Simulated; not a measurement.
**Ag2IBr (model structure): what the settings do to the optical spectrum**

Aim: to see which settings the spectrum of Ag2IBr (model structure) depends on, and what each costs. The cell was made here by substitution or stacking, whether or not such a phase is known. It was built so: 1 of the 2 Br atoms of the cell replaced by I in the P2_1/m structure of AgBr.

Calculated with an electronic-structure code; DFT, PBE, plane-wave PAW, default files, scalar-relativistic, independent-particle optical response without local fields.

### Step 1. Set-up

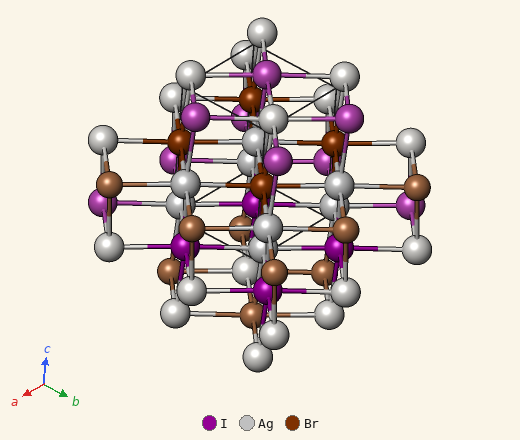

The cell as given, from a free direction (iodine purple, silver light grey, bromine brown). 2×2×1 cells are drawn. Some periodic images of atoms are drawn too.

### Step 2. Relaxation

The structure was built or cut out here, so it is relaxed before any spectrum is computed.

This step: DFT, PBE, plane-wave PAW, default files, scalar-relativistic, relaxation.

input.yaml

```yaml
crystal:
  lattice:
    - [4.24483432, 0.0, 0.0]
    - [0.0, 4.28875716, 0.0]
    - [-0.12094316, 0.0, 6.03318861]
  atoms:
    - { symbol: I, position: [0.723132, 0.75, 0.255405] }
    - { symbol: Ag, position: [0.208525, 0.25, 0.239883] }
    - { symbol: Ag, position: [0.791475, 0.75, 0.760117] }
    - { symbol: Br, position: [0.276868, 0.25, 0.744595] }
kpoints:
  mp_grid: { grid: [5, 5, 4] }
scf:
  occupations: { method: fermi_dirac, width: 0.05 }
hamiltonian:
  xc: pbe
  pseudopotentials: { kind: paw }
output:
  forces: true
  stress: true
relax:
  f_tol: 0.02
  max_steps: 50
  cell: {}
```

Started as:

```
> dft run input.yaml --threads 4 --pin off --max-ram 8192MiB --backend cpu --events-out ev --progress --plain --runs-dir out
```

Numbers of over 12 decimals in the logs are rounded to 6 here.

The log of the run:

```text
Engine: dft, aarch64-unknown-linux-gnu
Pseudopotentials: kind: paw
Pseudopotential: I, paw, valence charge 17, recommended cutoff 420 eV (normal), I.paw
Pseudopotential: Ag, paw, valence charge 19, recommended cutoff 420 eV (normal), Ag.paw
Pseudopotential: Br, paw, valence charge 7, recommended cutoff 420 eV (normal), Br.paw
Functional definition: PBE
  parameter kappa = 0.804
[...]
cell:  # Å, volume = 108.6467 Å³
    - [4.276456, -9.632413427457175e-18, 0.043381]
    - [-9.732083502162955e-18, 4.278964, 1.5026354075459164e-17]
    - [-0.060187, 2.1412696910548014e-17, 5.936754]
  atoms:
    - { symbol: I, position: [0.748992, 0.750000, 0.250005] }
    - { symbol: Ag, position: [0.249101, 0.25, 0.249998] }
    - { symbol: Ag, position: [0.752161, 0.750000, 0.750001] }
    - { symbol: Br, position: [0.249747, 0.25, 0.749996] }
[key lines of the parts left out:]
SCF converged after 6 iterations
Free energy (F): -25478.167415 eV
Fermi energy:    8.621286 eV
P = ⅓ Tr σ = 0.0012 GPa (0.012 kbar)
```

It took 15 s on 4 threads of Arm Neoverse V2, shared host; peak memory 0.47 GiB.

Step by step:

```csv
step,energy less that of the first step (eV),largest force component (eV/Å),pressure (GPa),volume (Å³)
1,0.0000,0.0966,-0.46,109.83
2,-0.0157,0.0713,-0.02,108.78
3,-0.0217,0.0089,-0.05,108.76
4,-0.0223,0.0022,0.03,108.55
5,-0.0224,0.0011,0.00,108.65
6*,-0.0221,0.0011,0.00,108.65
```

Relaxation steps marked * repeat the geometry before them on a plane-wave basis chosen anew for their cell, so energy and pressure can jump there.

The run keeps the 2 symmetry operations that it works with, so distortions that break them were not tested.

```
     cell as run  before  after  change
           a (Å)   4.245  4.277  +0.8 %
           b (Å)   4.289  4.279  -0.2 %
           c (Å)   6.034  5.937  -1.6 %
           β (°)   91.15  90.00  -1.3 %
volume (Å³/atom)   27.46  27.16  -1.1 %
```

The atoms that moved most (Å, as changes of fractional coordinates times the final cell):

```csv
atom,dx,dy,dz,length
Ag2,0.173,0.000,0.062,0.184
Ag3,-0.168,0.000,-0.062,0.179
Br4,-0.116,0.000,0.031,0.120
I1,0.111,0.000,-0.031,0.115
```

The relaxation ends with a largest force component of 0.0011 eV/Å and a pressure of 0.00 GPa.

### Step 3. Spectrum

With the density converged, the vertical transitions are summed over the zone.

This step: DFT, PBE, plane-wave PAW, default files, scalar-relativistic, independent-particle optical response without local fields.

input.yaml

```yaml
crystal:
  lattice:
    - [4.2764558239, 0.0, 0.0433805335]
    - [0.0, 4.2789642633, 0.0]
    - [-0.0601873055, 0.0, 5.9367543962]
  atoms:
    - { symbol: I, position: [0.7489915793, 0.75, 0.2500052593] }
    - { symbol: Ag, position: [0.2491011036, 0.25, 0.2499978323] }
    - { symbol: Ag, position: [0.752160786, 0.75, 0.7500008509] }
    - { symbol: Br, position: [0.2497465311, 0.25, 0.7499960576] }
kpoints:
  mp_grid: { grid: [5, 5, 4] }
scf:
  occupations: { method: fixed }
hamiltonian:
  xc: pbe
  pseudopotentials: { kind: paw }
output:
  optics:
    e_range: [0, 22]
    de: 0.05
    sigma: 0.1
    nscf_kmesh: { grid: [8, 8, 6] }
    bands: { spectra_wanted_up_to: 22 }
```

The log of the run:

```text
[...]
Crystal: 4 atoms, lattice volume = 108.647 Å³
Basis set: ecut = 420 eV, 2119 PW (Γ)
Bands: 38, of which v1, the nominal top of the filled ones, is band 31 counted from 1 (30 counted from 0)
[...]
k-points: 33 of 100 (time reversal used)
[...]
SCF 1 converged in 10 iterations: F = -25478.167464 eV  dr2 = 8.62e-12
[...]
SCF converged after 10 iterations
Free energy (F): -25478.167464 eV
[...]
Fermi energy:    8.196589 eV
[...]
(head of the table of spectra)
# eps_inf(xx yy zz) = 6.907362 6.909159 7.039263
# eps_inf_bands = all
# eps_inf_summed_bands(xx yy zz) = 6.825111 6.826915 6.956445
# eps_inf_completed(xx yy zz) = 6.907362 6.909159 7.039263
# k_sum = mesh_cells
# eps2_relative_error = 0.0005
# eps_inf_relative_error = 0.0037
# f_sum_n_eff(xx yy zz) = 39.359334 39.359648 39.257874 of n_electrons = 62.000000
# f_sum_n_eff_momentum_only(xx yy zz) = 23.496443 23.496532 23.505608
# n_bands = 91
# n_bands_set_by = photon_energy
# valid_up_to_ev = 32.209464
# evaluated_top_ev = 125.950000
# all_electron_strengths = true
# band_completion = completed
# lanczos_steps = 7
# wanted_up_to_ev = 22.000000
# change_inside_cells = 0.0005 (estimated)
```

Run time: 3.2 min. Hardware: 4 threads; peak memory 3.1 GiB; 13 min of CPU time.

Numbers from this step:

```
electronic dielectric constant ε∞, mean over x, y and z (by symmetry where fewer were run)                                                          : 6.952
absorption onset, first axis (α over 10⁴ cm⁻¹, or the direct gap if that lies higher)                                                               : 2.279 eV
main peak of Im epsilon, first axis                                                                                                                 : 4.102 eV
photocurrent from vertical transitions in a film 500 nm thick on a perfect mirror (two passes), AM1.5G, no front reflection, all carriers collected : 8.934 mA/cm²
least direct gap on the mesh                                                                                                                        : 2.272 eV
bands summed                                                                                                                                        : 91
spectra valid up to                                                                                                                                 : 32.21 eV
program's estimate of the k-sum error in Im epsilon                                                                                                 : 0.05 %
electrons in the f-sum                                                                                                                              : 39.36
```

The Im ε has structure finer than the step of the table below, so its rows give means over 1 eV, whole bins alone (the curve runs from 0 to 22 eV). Peaks (eV: height): E ∥ x or y 4.1: 17.0; E ∥ z 4.0: 17.3.

Table of Im ε by photon energy; means over each step:

| photon energy (eV) | E ∥ x or y | E ∥ z |
| --- | --- | --- |
| 1 | 0 | 0 |
| 2 | 0.154 | 0.114 |
| 3 | 2.70 | 2.78 |
| 4 | 13.5 | 13.8 |
| 5 | 6.06 | 6.68 |
| 6 | 4.28 | 3.94 |
| 7 | 4.15 | 4.27 |
| 8 | 4.37 | 4.75 |
| 9 | 3.60 | 3.70 |
| 10 | 3.30 | 3.11 |
| 11 | 2.10 | 2.07 |
| 12 | 1.20 | 1.19 |
| 13 | 0.957 | 0.938 |
| 14 | 1.03 | 0.990 |
| 15 | 1.04 | 1.03 |
| 16 | 1.02 | 1.00 |
| 17 | 1.01 | 0.923 |
| 18 | 0.922 | 0.905 |
| 19 | 0.674 | 0.677 |
| 20 | 0.585 | 0.606 |
| 21 | 0.518 | 0.517 |

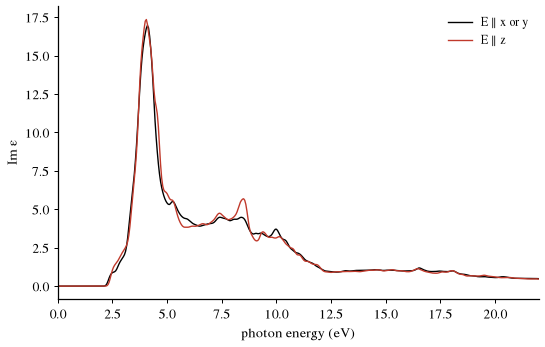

Im ε against photon energy.

### Step 4. Sum at the mesh points, 7×7×6

Without k·p interpolation the sum runs over the mesh points alone, as most programs do it; it is cheaper and noisier.

Changes to input.yaml since step 3:

```diff
@@ -22,3 +22,4 @@
     sigma: 0.1
-    nscf_kmesh: { grid: [8, 8, 6] }
+    nscf_kmesh: { grid: [7, 7, 6] }
+    kdotp_interpolation: "off"
     bands: { spectra_wanted_up_to: 22 }
```

The log of the run:

```text
[...]
Crystal: 4 atoms, lattice volume = 108.647 Å³
Basis set: ecut = 420 eV, 2119 PW (Γ)
Bands: 38, of which v1, the nominal top of the filled ones, is band 31 counted from 1 (30 counted from 0)
[...]
k-points: 33 of 100 (time reversal used)
[...]
SCF 1 converged in 10 iterations: F = -25478.167464 eV  dr2 = 8.62e-12
[...]
SCF converged after 10 iterations
Free energy (F): -25478.167464 eV
[...]
Fermi energy:    8.196589 eV
[...]
(head of the table of spectra)
# eps_inf(xx yy zz) = 6.957679 6.959282 7.039204
# eps_inf_bands = all
# eps_inf_summed_bands(xx yy zz) = 6.875408 6.877008 6.956221
# eps_inf_completed(xx yy zz) = 6.957679 6.959282 7.039204
# k_sum = mesh_points (output.optics.kdotp_interpolation: off)
# eps_inf_relative_error = 0.0041
# f_sum_n_eff(xx yy zz) = 39.372193 39.372254 39.232867 of n_electrons = 62.000000
# f_sum_n_eff_momentum_only(xx yy zz) = 23.508745 23.508790 23.496604
# n_bands = 91
# n_bands_set_by = photon_energy
# valid_up_to_ev = 32.496353
# evaluated_top_ev = 125.650000
# all_electron_strengths = true
# band_completion = completed
# lanczos_steps = 7
# wanted_up_to_ev = 22.000000
```

The job ended after 43 s (4 threads; peak memory 1.2 GiB).

This step gave:

| Item | Value |
| --- | --- |
| electronic dielectric constant ε∞, mean over x, y and z (by symmetry where fewer were run) | 6.985 |
| spectra valid up to | 32.50 eV |
| electrons in the f-sum | 39.37 |

The sum runs over mesh points 0.21 Å⁻¹ apart with no interpolation, so peaks are partly noise of the mesh and static values carry its error.

The Im ε, E ∥ x or y has structure finer than the step of the table below, so its rows give means over 2 eV, whole bins alone (the curve runs from 0 to 22 eV). Peaks (eV: height): base run 4.1: 17.0; sum at the mesh points, 7×7×6 3.7: 16.9, 4.2: 20.5.

The runs together, line E ∥ x or y. The Im ε, E ∥ x or y by photon energy; means over each step:

```
photon energy (eV)  base run  sum at the mesh points, 7×7×6
                 2     0.407                          0.459
                 4      9.47                           9.39
                 6      4.47                           4.63
                 8      4.21                           4.14
                10      3.09                           3.12
                12      1.29                           1.29
                14      1.02                           1.03
                16      1.03                           1.02
                18     0.881                          0.877
                20     0.583                          0.589
```

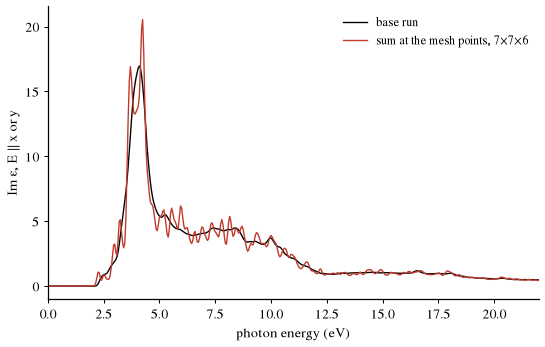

Im ε, E ∥ x or y against photon energy.

ε∞ goes from 6.95 to 6.99 and the least direct gap stays at 2.27 eV, in 22 % of the base run's time.

### Step 5. Norm-conserving files

The geometry of step 3 again, with the potentials and the cutoff changed.

Another family of potentials for the same physics.

This step: DFT, PBE, plane waves, norm-conserving files, scalar-relativistic, independent-particle optical response without local fields.

Changes to input.yaml since step 4:

```diff
@@ -16,3 +16,3 @@
   xc: pbe
-  pseudopotentials: { kind: paw }
+  pseudopotentials: { kind: nc }
 output:
@@ -22,4 +22,3 @@
     sigma: 0.1
-    nscf_kmesh: { grid: [7, 7, 6] }
-    kdotp_interpolation: "off"
+    nscf_kmesh: { grid: [8, 8, 6] }
     bands: { spectra_wanted_up_to: 22 }
```

The cutoff isn't typed and follows the default for these files.

The log of the run:

```text
[...]
Crystal: 4 atoms, lattice volume = 108.647 Å³
Basis set: ecut = 960 eV, 7345 PW (Γ)
Bands: 32, of which v1, the nominal top of the filled ones, is band 26 counted from 1 (25 counted from 0)
[...]
k-points: 33 of 100 (time reversal used)
[...]
SCF 1 converged in 8 iterations: F = -9315.797480 eV  dr2 = 4.51e-8
[...]
SCF converged after 8 iterations
Free energy (F): -9315.797480 eV
[...]
Fermi energy:    7.487288 eV
[...]
(head of the table of spectra)
# eps_inf(xx yy zz) = 6.910533 6.912344 7.041717
# eps_inf_bands = all
# eps_inf_summed_bands(xx yy zz) = 6.833145 6.834946 6.963537
# eps_inf_completed(xx yy zz) = 6.910533 6.912344 7.041717
# k_sum = mesh_cells
# eps2_relative_error = 0.0009
# eps_inf_relative_error = 0.0037
# f_sum_n_eff(xx yy zz) = 32.346342 32.346785 32.275783 of n_electrons = 52.000000
# f_sum_n_eff_momentum_only(xx yy zz) = 32.827555 32.827659 32.725924
# n_bands = 87
# n_bands_set_by = photon_energy
# valid_up_to_ev = 33.271242
# evaluated_top_ev = 126.550000
# band_completion = completed
# lanczos_steps = 11
# wanted_up_to_ev = 22.000000
# change_inside_cells = 0.0005 (estimated)
```

The job ended after 6.3 min (4 threads; peak memory 4 GiB).

This step gave:

| Quantity | Value |
| --- | --- |
| electronic dielectric constant ε∞, mean over x, y and z (by symmetry where fewer were run) | 6.955 |
| main peak of Im epsilon, first axis | 4.103 eV |
| photocurrent from vertical transitions in a film 500 nm thick on a perfect mirror (two passes), AM1.5G, no front reflection, all carriers collected | 8.927 mA/cm² |
| bands summed | 87 |
| spectra valid up to | 33.27 eV |
| program's estimate of the k-sum error in Im epsilon | 0.09 % |
| electrons in the f-sum | 32.35 |

The Im ε, E ∥ x or y has structure finer than the step of the table below, so its rows give means over 2 eV, whole bins alone (the curve runs from 0 to 22 eV). Peaks (eV: height): base run 4.1: 17.0; norm-conserving files 4.1: 17.0.

The runs together, line E ∥ x or y. Im ε, E ∥ x or y against photon energy; means over each step:

| photon energy (eV) | base run | norm-conserving files |
| --- | --- | --- |
| 2 | 0.407 | 0.406 |
| 4 | 9.47 | 9.48 |
| 6 | 4.47 | 4.49 |
| 8 | 4.21 | 4.25 |
| 10 | 3.09 | 3.13 |
| 12 | 1.29 | 1.31 |
| 14 | 1.02 | 1.04 |
| 16 | 1.03 | 1.05 |
| 18 | 0.881 | 0.899 |
| 20 | 0.583 | 0.594 |

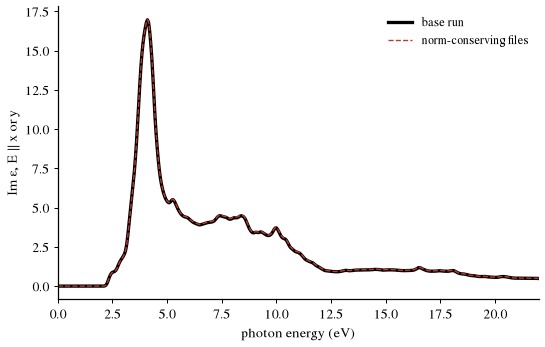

Im ε, E ∥ x or y, plotted against photon energy.

ε∞ stays at 6.95, the least direct gap stays at 2.27 eV, the onset stays at 2.28 eV and the main peak stays at 4.10 eV, at 2.0 times the base run's time.

### Step 6. All-electron LAPW

An all-electron basis checks the pseudopotential approximation; it sums at mesh points, without interpolation.

This step: DFT, PBE, all-electron LAPW, scalar-relativistic, independent-particle optical response without local fields.

Changes to input.yaml since step 5:

```diff
@@ -16,3 +16,3 @@
   xc: pbe
-  pseudopotentials: { kind: nc }
+  pseudopotentials: { kind: all_electron, lapw: {} }
 output:
```

The log of the run:

```text
[...]
Crystal: 4 atoms, lattice volume = 108.647 Å³
Basis set: ecut = 252.141385688363 eV, 1007 PW (Γ), exchange–correlation at level 2
Bands: 53, of which v1, the nominal top of the filled ones, is band 44 counted from 1 (43 counted from 0)
[...]
k-points: 33 of 100 (time reversal used)
[...]
SCF 1 converged in 15 iterations: F = -553880.612685 eV  dr2 = 1.72e-12
[...]
SCF converged after 15 iterations
Free energy (F): -553880.612685 eV
[...]
Fermi energy:    9.829269 eV
[...]
(head of the table of spectra)
# eps_inf(xx yy zz) = 6.859489 6.861240 6.968026
# eps_inf_bands = summed_not_served
# eps_inf_summed_bands(xx yy zz) = 6.859489 6.861240 6.968026
# eps_inf_relative_error = 0.0006
# f_sum_n_eff(xx yy zz) = 42.204359 42.214293 42.249813 of n_electrons = 88.000000
# n_bands = 110
# n_bands_set_by = photon_energy
# valid_up_to_ev = 34.736366
# evaluated_top_ev = 269.350000
```

The job ended after 2.5 min (4 threads; peak memory 1.3 GiB; 9.9 min of CPU time).

Numbers from this step:

```
electronic dielectric constant ε∞, mean over x, y and z (by symmetry where fewer were run) : 6.896
bands summed                                                                               : 110
spectra valid up to                                                                        : 34.74 eV
electrons in the f-sum                                                                     : 42.20
```

The sum runs over mesh points 0.18 Å⁻¹ apart with no interpolation, so peaks are partly noise of the mesh and static values carry its error.

The Im ε, E ∥ x or y has structure finer than the step of the table below, so its rows give means over 2 eV, whole bins alone (the curve runs from 0 to 22 eV). Peaks (eV: height): base run 4.1: 17.0; all-electron LAPW 4.0: 20.8, 8.4: 4.99.

The runs together, line E ∥ x or y. Im ε, E ∥ x or y against photon energy; means over each step:

```csv
photon energy (eV),base run,all-electron LAPW
2,0.407,0.427
4,9.47,9.44
6,4.47,4.55
8,4.21,4.18
10,3.09,3.08
12,1.29,1.28
14,1.02,1.03
16,1.03,1.02
18,0.881,0.880
20,0.583,0.583
```

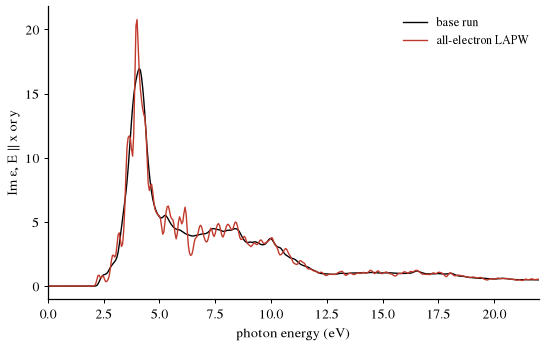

Im ε, E ∥ x or y against photon energy.

ε∞ goes from 6.95 to 6.90 and the least direct gap stays at 2.27 eV, in 77 % of the base run's time. This run lacks the estimate for the higher bands; the summed bands alone gave 6.87 in the other. Part of this change is the error of a sum at mesh points without interpolation, not the method.

### Step 7. The ladder

Times are for 4 threads of Arm Neoverse V2, shared host. The runs compared:

```
no.                                              run  electronic dielectric constant ε∞, mean over x, y and z (by symmetry where fewer were run)  least direct gap on the mesh (eV)     time  memory (GiB)
  1                                         spectrum                                                                                       6.952                              2.272  3.2 min           3.1
  2  sum at the mesh points, 7×7×6 (k not converged)                                                                                       6.985                              2.272     43 s           1.2
  3                            norm-conserving files                                                                                       6.955                              2.272  6.3 min           4.0
  4              all-electron LAPW (k not converged)                                                                                       6.896                              2.272  2.5 min           1.3
```

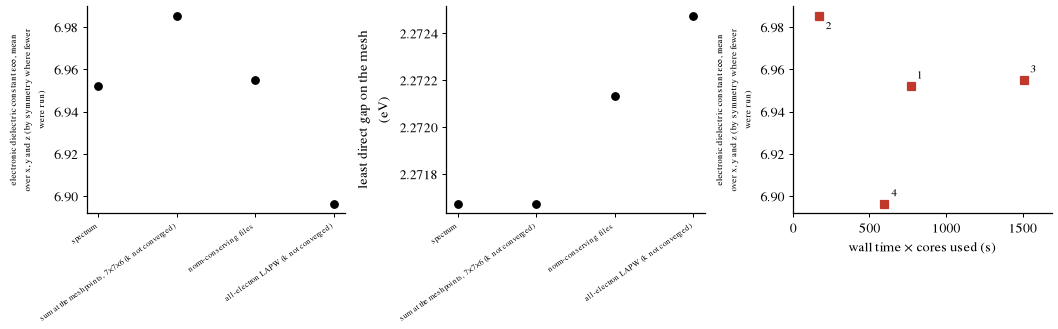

The series as plots; the last panel sets the first result against cost, with the runs numbered as in the table.

### Step 8. Results

```
electronic dielectric constant ε∞, mean over x, y and z (by symmetry where fewer were run) (independent particles)                                  : 6.95
absorption onset, first axis (α over 10⁴ cm⁻¹, or the direct gap if that lies higher)                                                               : 2.28 eV
main peak of Im epsilon, first axis                                                                                                                 : 4.10 eV
photocurrent from vertical transitions in a film 500 nm thick on a perfect mirror (two passes), AM1.5G, no front reflection, all carriers collected : 8.93 mA/cm²
```

In words: ε∞ changes by under 1 % in “sum at the mesh points, 7×7×6”, “all-electron LAPW, against the summed bands alone” and “norm-conserving files”. Absorption passes 10⁴ cm⁻¹ from the direct gap on, 2.27 eV, inside the visible range. Excitons and phonon-assisted transitions are missing, and so are local fields; PBE gaps are as a rule too small, which pulls the onset down and ε∞ up. In the base run ε includes the program's bounded estimate of what the bands above those summed add. Spin-orbit coupling is left out although heavy atoms are present.

[Logs are printed without paths, hosts, clocks, repeated set-up lines and the standing remarks that a program may print on its own settings, such as how far it seeks lower states.]

[Hosts, paths, dates, database ids (printed as entryN), source tags and the programs' standing remarks are cut or masked in the printed files.]
